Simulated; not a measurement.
**V_Li (−1) in a 64-atom cell of LiLaO2 (P2_1/c)**

Wanted: the geometry of V_Li at charge −1 in LiLaO2 (P2_1/c), and the states that it brings. We take a cell of 64 host atoms with 1 Li taken out.

Method: plane-wave PAW DFT, PBEsol; relaxation and single points of a defect supercell at fixed charge in a uniform background.

**1. The structure**

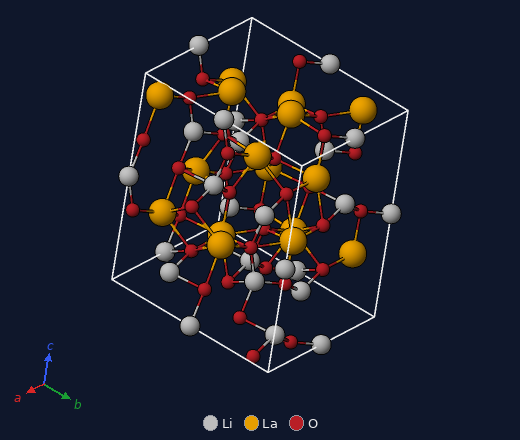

The cell as given, slightly off an axis (lithium light grey, lanthanum orange, oxygen red). Bonds to atoms that aren't drawn are left out. Some periodic images of atoms are drawn too.

The cell holds 63 atoms: 15 Li, 16 La and 32 O. Cell: a = 10.981 Å, b = 9.563 Å, c = 10.981 Å, α = 111.2°, β = 111.8°, γ = 111.1°. It derives from LiLaO2 (space group P2_1/c). Nearest the centre at fractional (0.664, 0.676, 0.653): O51 at 1.91 Å, O55 at 1.99 Å, O43 at 2.13 Å, O39 at 2.13 Å, La31 at 2.75 Å, O56 at 2.87 Å, La27 at 2.95 Å, La26 at 3.09 Å. The cell carries charge −1.

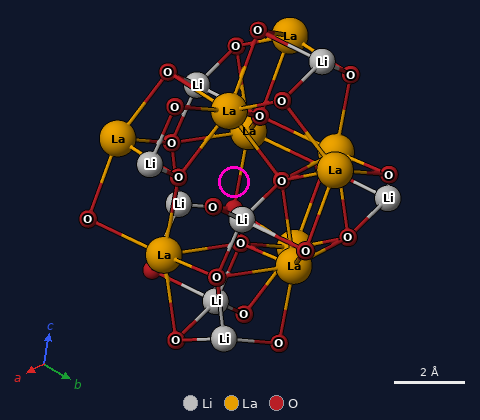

The atoms within 5 Å of the centre. A ring marks the centre wherever it is empty.

Known beforehand: the electronic dielectric constant, (4.50, 4.58, 4.51), and the static one, principal values (19.87, 20.07, 24.42), from a response run on this crystal (DFPT, PBEsol) at that run's own cell.

The cell's shortest repeat is 9.6 Å.

**2. Geometry, PBEsol**

Each atom starts 0.05 Å or so off its site in a random direction. Forces are taken at one point at (¼, ¼, ¼). The cell holds 1 electron more than the neutral one, with a uniform background that keeps it neutral on the whole.

qm1.relax/input.yaml reads:

```yaml
crystal:
  lattice:
    - [-7.10172383, 6.15869257, 5.67639954]
    - [4.55785073, -6.15869257, 5.72242795]
    - [7.10172383, 6.15869257, -5.67639954]
  atoms:
    - { symbol: Li, position: [0.33570452, 0.3238903, 0.34722589] }
    - { symbol: Li, position: [0.33570452, 0.8238903, 0.84722589] }
    - { symbol: Li, position: [0.83570452, 0.3238903, 0.84722589] }
    - { symbol: Li, position: [0.83570452, 0.8238903, 0.34722589] }
    - { symbol: Li, position: [0.02333559, 0.4261097, 0.26181421] }
    - { symbol: Li, position: [0.02333559, 0.9261097, 0.76181421] }
    - { symbol: Li, position: [0.52333559, 0.4261097, 0.76181421] }
    - { symbol: Li, position: [0.52333559, 0.9261097, 0.26181421] }
    - { symbol: Li, position: [0.16429548, 0.1761097, 0.65277411] }
    - { symbol: Li, position: [0.16429548, 0.6761097, 0.15277411] }
    - { symbol: Li, position: [0.66429548, 0.1761097, 0.15277411] }
    - { symbol: Li, position: [0.66429548, 0.6761097, 0.65277411] }
    - { symbol: Li, position: [0.47666441, 0.0738903, 0.73818579] }
    - { symbol: Li, position: [0.47666441, 0.5738903, 0.23818579] }
    - { symbol: Li, position: [0.97666441, 0.0738903, 0.23818579] }
    - { symbol: Li, position: [0.97666441, 0.5738903, 0.73818579] }
    - { symbol: La, position: [0.31346854, 0.49787746, 0.61403179] }
    - { symbol: La, position: [0.31346854, 0.99787746, 0.11403179] }
    - { symbol: La, position: [0.81346854, 0.49787746, 0.11403179] }
    - { symbol: La, position: [0.81346854, 0.99787746, 0.61403179] }
    - { symbol: La, position: [0.11615433, 0.25212254, 0.06559107] }
    - { symbol: La, position: [0.11615433, 0.75212254, 0.56559107] }
    - { symbol: La, position: [0.61615433, 0.25212254, 0.56559107] }
    - { symbol: La, position: [0.61615433, 0.75212254, 0.06559107] }
    - { symbol: La, position: [0.18653146, 0.00212254, 0.38596821] }
    - { symbol: La, position: [0.18653146, 0.50212254, 0.88596821] }
    - { symbol: La, position: [0.68653146, 0.00212254, 0.88596821] }
    - { symbol: La, position: [0.68653146, 0.50212254, 0.38596821] }
    - { symbol: La, position: [0.38384567, 0.24787746, 0.93440893] }
    - { symbol: La, position: [0.38384567, 0.74787746, 0.43440893] }
    - { symbol: La, position: [0.88384567, 0.24787746, 0.43440893] }
    - { symbol: La, position: [0.88384567, 0.74787746, 0.93440893] }
    - { symbol: O, position: [0.12729314, 0.05250471, 0.16469353] }
    - { symbol: O, position: [0.12729314, 0.55250471, 0.66469353] }
    - { symbol: O, position: [0.62729314, 0.05250471, 0.66469353] }
    - { symbol: O, position: [0.62729314, 0.55250471, 0.16469353] }
    - { symbol: O, position: [0.11218881, 0.19749529, 0.82478842] }
    - { symbol: O, position: [0.11218881, 0.69749529, 0.32478842] }
    - { symbol: O, position: [0.61218881, 0.19749529, 0.32478842] }
    - { symbol: O, position: [0.61218881, 0.69749529, 0.82478842] }
    - { symbol: O, position: [0.37270686, 0.44749529, 0.83530647] }
    - { symbol: O, position: [0.37270686, 0.94749529, 0.33530647] }
    - { symbol: O, position: [0.87270686, 0.44749529, 0.33530647] }
    - { symbol: O, position: [0.87270686, 0.94749529, 0.83530647] }
    - { symbol: O, position: [0.38781119, 0.30250471, 0.17521158] }
    - { symbol: O, position: [0.38781119, 0.80250471, 0.67521158] }
    - { symbol: O, position: [0.88781119, 0.30250471, 0.67521158] }
    - { symbol: O, position: [0.88781119, 0.80250471, 0.17521158] }
    - { symbol: O, position: [0.08328271, 0.18499896, 0.47130777] }
    - { symbol: O, position: [0.08328271, 0.68499896, 0.97130777] }
    - { symbol: O, position: [0.58328271, 0.18499896, 0.97130777] }
    - { symbol: O, position: [0.58328271, 0.68499896, 0.47130777] }
    - { symbol: O, position: [0.28630881, 0.06500104, 0.64828375] }
    - { symbol: O, position: [0.28630881, 0.56500104, 0.14828375] }
    - { symbol: O, position: [0.78630881, 0.06500104, 0.14828375] }
    - { symbol: O, position: [0.78630881, 0.56500104, 0.64828375] }
    - { symbol: O, position: [0.41671729, 0.31500104, 0.52869223] }
    - { symbol: O, position: [0.41671729, 0.81500104, 0.02869223] }
    - { symbol: O, position: [0.91671729, 0.31500104, 0.02869223] }
    - { symbol: O, position: [0.91671729, 0.81500104, 0.52869223] }
    - { symbol: O, position: [0.21369119, 0.43499896, 0.35171625] }
    - { symbol: O, position: [0.21369119, 0.93499896, 0.85171625] }
    - { symbol: O, position: [0.71369119, 0.43499896, 0.85171625] }
    - { symbol: O, position: [0.71369119, 0.93499896, 0.35171625] }
  supercell: [1, 1, 1]
  defects: [{ vacancy: 11 }]
total_charge: -1
basis:
  ecutwfc: 420
  xc_grid: 2
hamiltonian:
  xc: pbesol
kpoints:
  mp_grid: { grid: [1, 1, 1], shift: [0.25, 0.25, 0.25] }
scf:
  occupations: { method: fixed }
  max_iter: 100
output:
  forces: true
  charged_corrections:
    epsilon: [4.5, 4.58, 4.51]
    static_epsilon: [[20.94, 0.0, 1.74], [0.0, 19.87, 0.0], [1.74, 0.0, 23.55]]
relax:
  f_tol: 0.02
  max_steps: 80
  random_displacement: { amplitude: 0.05, seed: 2518 }
checkpoint:
  write: "../qm1.relax.run"
  compress: false
  write_wavefunctions: true
  write_every: 100000
```

Run with:

```
$ dft run input.yaml --threads 4 --pin off --max-ram 7536MiB --backend cpu --events-out ev --progress --plain --runs-dir out
```

Numbers of over 12 decimals in the logs are rounded to 6 here.

The program printed:

```text
[... repeated set-up lines and file paths are left out, and long positions are rounded to six places ...]
Engine: dft, aarch64-unknown-linux-gnu
Pseudopotentials: kind: paw
Pseudopotential: Li, paw, valence charge 3, recommended cutoff 420 eV (normal), Li.paw
Pseudopotential: La, paw, valence charge 11, recommended cutoff 420 eV (normal), La.paw
Pseudopotential: O, paw, valence charge 6, recommended cutoff 420 eV (normal), O.paw
Functional definition: PBEsol
  exchange = pbesol_x
  correlation = pbesol_c
Crystal: 63 atoms, lattice volume = 819.245 Å³
Basis set: ecut = 420 eV, 16015 PW (Γ), exchange–correlation on 150×128×150 points (8 copies of the dense FFT grid, shifted against one another)
Bands: 270, of which v1, the nominal top of the filled ones, is band 207 counted from 1 (206 counted from 0)
Symmetry: 1 space group operations
k-points: 1
Non-local potential: Li, projectors of the file, l = 0: 3, l = 1: 2, l = 2: 1
Non-local potential: La, projectors of the file, l = 0: 3, l = 1: 2, l = 2: 2, l = 3: 3
Non-local potential: O, projectors of the file, l = 0: 2, l = 1: 2, l = 2: 1
PAW form: soft (Blöchl's): semilocal exchange-correlation on the pseudo side does not see the compensation charge
PAW frozen core: La, regenerated for the run's functional, and the local potential with it (the file was generated under x = pbe(κ = 0.804, μ = 0.219515), c = pbe(β = 0.066725))
PAW frozen core: O, regenerated for the run's functional, and the local potential with it (the file was generated under x = pbe(κ = 0.804, μ = 0.219515), c = pbe(β = 0.066725))
PAW one-centre angular grid: Li, 110 points (default); XC on 64 Gauss nodes
PAW one-centre angular grid: La, 590 points (default); XC on 64 Gauss nodes
PAW one-centre angular grid: O, 110 points (default); XC on 64 Gauss nodes
Initial density: superposition of atomic densities (neutral atoms scaled as one to the charged cell's electrons: chi_scale 0, normalization atom), corrected by the library's trained network
Initial wavefunctions: pseudopotential atomic-orbital guess
Functional: x = pbesol(κ = 0.804, μ = 0.123457), c = pbesol(β = 0.046)
SCF iter   1: F=—  HF=-119660.796263 eV  |F-HF|=—  |Δ(HF+E_count)|=         —  Δρ=1.96e-2  dr2=2.79e0  ethr=1.77e-3  ⟨swp⟩=5.0  Hψ=818  notcnv=0  defer=59
preconditioner: auto → Resta (q_TF=auto, 2.435 Å⁻¹)  ε∞=5.1  [insulator: Δε(μ)=3.532 eV  Ē_g=12.068 eV  n_scr=198 (ndim 8)  ℏωp=24.3 eV  f_vac=0.003  ε∞_Penn≈5.1]
SCF iter   2: F=—  HF=-119660.227604 eV  |F-HF|=—  |Δ(HF+E_count)|=   5.69e-1  Δρ=6.50e-3  dr2=2.67e-1  ethr=6.74e-4  ⟨swp⟩=3.0  Hψ=453  notcnv=0  defer=60
SCF iter   3: F=—  HF=-119660.174686 eV  |F-HF|=—  |Δ(HF+E_count)|=   5.29e-2  Δρ=1.84e-3  dr2=2.75e-2  ethr=6.45e-5  ⟨swp⟩=3.0  Hψ=317  notcnv=0  defer=61
SCF iter   4: F=—  HF=-119660.174764 eV  |F-HF|=—  |Δ(HF+E_count)|=   7.85e-5  Δρ=7.67e-4  dr2=4.98e-3  ethr=6.64e-6  ⟨swp⟩=3.0  Hψ=417  notcnv=0  defer=61
SCF iter   5: F=—  HF=-119660.174412 eV  |F-HF|=—  |Δ(HF+E_count)|=   3.53e-4  Δρ=3.08e-4  dr2=8.13e-4  ethr=1.20e-6  ⟨swp⟩=2.0  Hψ=419  notcnv=0  defer=61
SCF iter   6: F=—  HF=-119660.174494 eV  |F-HF|=—  |Δ(HF+E_count)|=   8.22e-5  Δρ=6.83e-5  dr2=5.37e-5  ethr=1.96e-7  ⟨swp⟩=2.0  Hψ=364  notcnv=0  defer=61
SCF iter   7: F=—  HF=-119660.174516 eV  |F-HF|=—  |Δ(HF+E_count)|=   2.21e-5  Δρ=5.41e-5  dr2=2.30e-5  ethr=2.42e-9  ⟨swp⟩=4.0  Hψ=891  notcnv=0
SCF iter   8: F=-119660.174513 eV  HF=-119660.174515 eV  |F-HF|=2.20e-6  |Δ(HF+E_count)|=   4.88e-7  Δρ=2.19e-5  dr2=3.97e-6  ethr=2.42e-9  ⟨swp⟩=5.0  Hψ=756  notcnv=0
SCF 1 converged in 8 iterations: F = -119660.174513 eV  dr2 = 3.97e-6
  greatest PAW one-centre occupation: 1.000 electrons in one spin orbital (limit 2), on the Li atom at site 3 (counted from 0), in its partial waves of l = 0
relax step   1: F+E_penalty+E_count = -119660.17451311 eV  Δ(F+E_penalty+E_count) = +0.000e0 eV  max|allowed force component| = 2.186e0 eV/Å  Δτ_max = 0.0000 Å  (8 SCF iters, dr2 threshold 1.00e-5 eV, accepted)
[... the SCF cycles and remarks between the steps are left out from here to the last step ...]
relax step   2: F+E_penalty+E_count = -119661.16860904 eV  Δ(F+E_penalty+E_count) = -9.941e-1 eV  max|allowed force component| = 9.234e-1 eV/Å  Δτ_max = 0.1991 Å  (6 SCF iters, dr2 threshold 1.00e-4 eV, accepted)
relax step   3: F+E_penalty+E_count = -119661.48704569 eV  Δ(F+E_penalty+E_count) = -3.184e-1 eV  max|allowed force component| = 2.149e-1 eV/Å  Δτ_max = 0.2000 Å  (7 SCF iters, dr2 threshold 5.33e-5 eV, accepted)
relax step   4: F+E_penalty+E_count = -119661.53712127 eV  Δ(F+E_penalty+E_count) = -5.008e-2 eV  max|allowed force component| = 9.574e-2 eV/Å  Δτ_max = 0.0492 Å  (7 SCF iters, dr2 threshold 2.89e-6 eV, accepted)
relax step   5: F+E_penalty+E_count = -119661.54585025 eV  Δ(F+E_penalty+E_count) = -8.729e-3 eV  max|allowed force component| = 7.384e-2 eV/Å  Δτ_max = 0.0361 Å  (7 SCF iters, dr2 threshold 5.73e-7 eV, accepted)
relax step   6: F+E_penalty+E_count = -119661.55208262 eV  Δ(F+E_penalty+E_count) = -6.232e-3 eV  max|allowed force component| = 3.328e-2 eV/Å  Δτ_max = 0.0417 Å  (7 SCF iters, dr2 threshold 1.08e-6 eV, accepted)
SCF iter   1: F=—  HF=-119661.553280 eV  |F-HF|=—  |Δ(HF+E_count)|=         —  Δρ=4.07e-4  dr2=1.15e-3  ethr=3.34e-6  ⟨swp⟩=5.0  Hψ=546  notcnv=0  defer=61
SCF iter   2: F=—  HF=-119661.553137 eV  |F-HF|=—  |Δ(HF+E_count)|=   1.42e-4  Δρ=2.17e-4  dr2=3.29e-4  ethr=2.77e-7  ⟨swp⟩=2.0  Hψ=331  notcnv=0  defer=61
SCF iter   3: F=—  HF=-119661.553110 eV  |F-HF|=—  |Δ(HF+E_count)|=   2.79e-5  Δρ=1.28e-4  dr2=1.39e-4  ethr=7.95e-8  ⟨swp⟩=2.0  Hψ=421  notcnv=0  defer=55
SCF iter   4: F=—  HF=-119661.553072 eV  |F-HF|=—  |Δ(HF+E_count)|=   3.77e-5  Δρ=2.39e-5  dr2=5.40e-6  ethr=3.37e-8  ⟨swp⟩=2.0  Hψ=311  notcnv=0  defer=55
SCF iter   5: F=—  HF=-119661.553099 eV  |F-HF|=—  |Δ(HF+E_count)|=   2.68e-5  Δρ=8.12e-6  dr2=5.43e-7  ethr=1.30e-9  ⟨swp⟩=2.0  Hψ=422  notcnv=0  defer=55
SCF iter   6: F=—  HF=-119661.553099 eV  |F-HF|=—  |Δ(HF+E_count)|=   1.17e-7  Δρ=6.88e-6  dr2=3.38e-7  ethr=2.42e-11  ⟨swp⟩=4.0  Hψ=894  notcnv=0
SCF iter   7: F=-119661.553099 eV  HF=-119661.553099 eV  |F-HF|=2.85e-9  |Δ(HF+E_count)|=   4.49e-8  Δρ=9.95e-7  dr2=8.35e-9  ethr=2.42e-11  ⟨swp⟩=2.0  Hψ=871  notcnv=0
SCF 7 converged in 7 iterations: F = -119661.553099 eV  dr2 = 8.35e-9
relax step   7: F+E_penalty+E_count = -119661.55309867 eV  Δ(F+E_penalty+E_count) = -1.016e-3 eV  max|allowed force component| = 6.655e-3 eV/Å  Δτ_max = 0.0172 Å  (7 SCF iters, accepted)
NSCF: frozen V_eff on 1 k-points
the band table was solved once a step of the walk had ended and its energy, with any forces and stress, was formed, with the checks that follow a solve (1415 applications of the Hamiltonian). They found nothing against the state; [...]
SCF converged after 7 iterations
Free energy (F): -119661.553099 eV
Harris-Foulkes:  -119661.553099 eV  (|F-HF|=2.85e-9)
Internal energy: -119661.553099 eV  (E = F + TS)
E sigma→0 (E₀):  -119661.553099 eV
Fermi energy:    8.487398 eV
--- Per-component energies (eV) ---
  E_band       = -1233.087974
  E_kinetic    = 9062.423100
  E_local      = -16247.340431  (includes V_loc(G=0)·N_el)
  E_nonlocal   = 2621.320855
  E_hartree    = 5662.248482
  E_xc         = -4757.270495
  E_vxc        = -5624.032782  (∫ρ·V_xc dr)
  E_paw        = -90438.359855  (= ΣΔE_a)
  E_vpaw       = -2370.034556  (= ΣTr[D̂ρ^β])
  E_aug_tail   = 0.077417  (compensation charges beyond the density's cutoff)
  E_ewald      = -25568.493536
  E_core_change = 3.841364  (= ΣΔE_core)
  E_smearing   = -0.000000  (= −TS)
  E_closure    = 0.000000  (closes the sum)
  E_deformation_potential = -20.422323  (in the stress; not in F)
  Σ components = -119661.553099   (vs F -119661.553099, Δ=0.00e0)
--- Forces (eV/Å), atoms counted from 1 ---
  atom   1  Li     0.00017324    -0.00203475     0.00014140
  atom   2  Li    -0.00078990    -0.00025545    -0.00156138
  [... 16 atoms left out ...]
  atom  19  La    -0.00005648    -0.00230942    -0.00064498
  [... 6 atoms left out ...]
  atom  26  La    -0.00278385    -0.00064203     0.00029051
  atom  27  La    -0.00349878    -0.00155810     0.00063563
  [... 3 atoms left out ...]
  atom  31  La    -0.00365162    -0.00062751     0.00072657
  [... 7 atoms left out ...]
  atom  39  O     -0.00068508    -0.00203257     0.00261739
  [... 3 atoms left out ...]
  atom  43  O      0.00218789     0.00118018     0.00068725
  [... 7 atoms left out ...]
  atom  51  O     -0.00281608     0.00055093     0.00022421
  [... 3 atoms left out ...]
  atom  55  O      0.00568751     0.00249271     0.00017815
  atom  56  O      0.00259978     0.00276454    -0.00105142
  [... 7 atoms left out ...]
  max |Σ_I F_I| component: 3.06e-5 eV/Å
--- Charged-cell corrections in eV (Makov–Payne, q = -1.000 e, ε = [[20.940, 0.000, 1.740], [0.000, 19.870, 0.000], [1.740, 0.000, 23.550]]) ---
  F (periodic)     = -119661.553099  (uncorrected; the corrections below are reported, never added to it)
  E_corr1          = +0.103348  (monopole, q²α_M/2ε̄L, of the cell on which ε is isotropic)
  F Makov-Payne    = -119661.449751  (F + E_corr1; no measured alignment; for a localised charge, not one spread in a band: unchecked)
  no potential alignment in this run, which stands beside a crystal: run the host's input off dft write-host-input, and read the two finished runs by dft place-levels (neither reads a slab, a wire or a sheet, whose cell leaves a vacuum)
--- Band table (eV) ---
  k-point 0: bands = ["-34.1732", "-34.1713", "-34.1481", "-34.1453", [... 262 left out ...] "13.9543", "13.9638", "13.9717", "13.9779"]
--- Relaxed structure (7 steps of the walk, 7 accepted, 0 SCFs on fresh bases) ---
  F+E_penalty+E_count = -119661.55309867 eV   max|allowed force component| = 6.655e-3 eV/Å
  atoms:
    - { symbol: Li, position: [0.330253, 0.316837, 0.345718] }
    - { symbol: Li, position: [0.336507, 0.823435, 0.847462] }
    [... 16 atoms left out ...]
    - { symbol: La, position: [0.811821, 0.996149, 0.614806] }
    [... 6 atoms left out ...]
    - { symbol: La, position: [0.686778, -1.7611600256942084e-5, 0.884106] }
    - { symbol: La, position: [0.683818, 0.510838, 0.398036] }
    [... 3 atoms left out ...]
    - { symbol: La, position: [0.866147, 0.739714, 0.910228] }
    [... 7 atoms left out ...]
    - { symbol: O, position: [0.611028, 0.704653, 0.838641] }
    [... 3 atoms left out ...]
    - { symbol: O, position: [0.881476, 0.961401, 0.843891] }
    [... 7 atoms left out ...]
    - { symbol: O, position: [0.580667, 0.694800, 0.454027] }
    [... 3 atoms left out ...]
    - { symbol: O, position: [0.797669, 0.555019, 0.646999] }
    - { symbol: O, position: [0.413079, 0.308456, 0.527430] }
    [... 7 atoms left out ...]
```

The job ended after 87 s (4 threads of Arm Neoverse V1, shared host; peak memory 1.6 GiB).

Relaxation path:

| step | energy less that of the first step (eV) | largest force component (eV/Å) |
| --- | --- | --- |
| 1 | 0.0000 | 2.1861 |
| 2 | -0.9941 | 0.9234 |
| 3 | -1.3125 | 0.2149 |
| 4 | -1.3626 | 0.0957 |
| 5 | -1.3713 | 0.0738 |
| 6 | -1.3776 | 0.0333 |
| 7 | -1.3786 | 0.0067 |

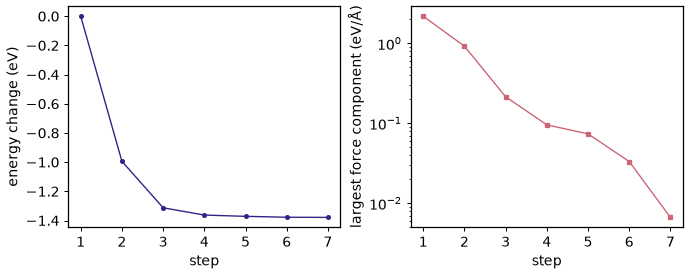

Energy and largest force along the relaxation.

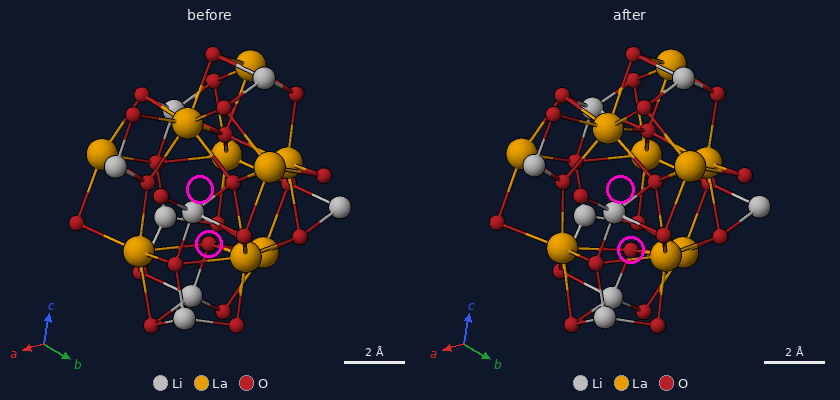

Before and after: the atoms that start within 5 Å of the centre. O51, which moves most, is ringed if it is among them. A ring with no atom in it marks the empty centre.

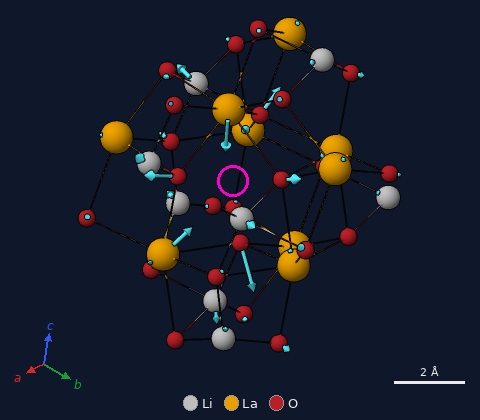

Displacements in the relaxation from the typed sites near the centre, exaggerated, the mean shift taken out; the longest in the cell stands for 0.23 Å. A ring marks the centre wherever it is empty.

The atoms that moved most (Å, from the sites as typed, ahead of the random displacement, the mean shift of all atoms taken out):

| atom | dx | dy | dz | length |
| --- | --- | --- | --- | --- |
| O51 | -0.060 | -0.177 | 0.141 | 0.234 |
| La31 | -0.084 | -0.201 | -0.008 | 0.218 |
| O55 | -0.136 | 0.130 | 0.016 | 0.189 |
| O39 | 0.139 | 0.040 | -0.043 | 0.150 |
| La27 | 0.144 | 0.010 | -0.032 | 0.148 |
| Li7 | -0.019 | 0.023 | -0.121 | 0.124 |
| O43 | 0.061 | 0.027 | 0.082 | 0.106 |
| Li15 | -0.033 | 0.079 | 0.013 | 0.087 |

The largest force component ends at 0.0067 eV/Å, within the tolerance of 0.02 eV/Å. The energy fell by 1.38 eV, counted from the randomly displaced start.

The atoms nearest to the centre after the run:

| atom | distance (Å) |
| --- | --- |
| O51 | 2.134 |
| O55 | 2.174 |
| O43 | 2.233 |
| O39 | 2.276 |
| La31 | 2.532 |
| La27 | 2.803 |
| O56 | 2.925 |
| La26 | 3.064 |

(Part 1 of 2 ends here.)

[Logs are printed without paths, hosts, clocks, repeated set-up lines and the standing remarks that a program may print on its own settings, such as how far it seeks lower states.]

[Hosts, paths, dates, database ids (printed as entryN), source tags and the programs' standing remarks are cut or masked in the printed files.]

[A defect's name tells the site on which it was built; relaxed atoms can leave that site.]

[For some hosts the program warned that the k-mesh of the response run may be too coarse for force constants and the static dielectric constant; such warnings are not shown here.]
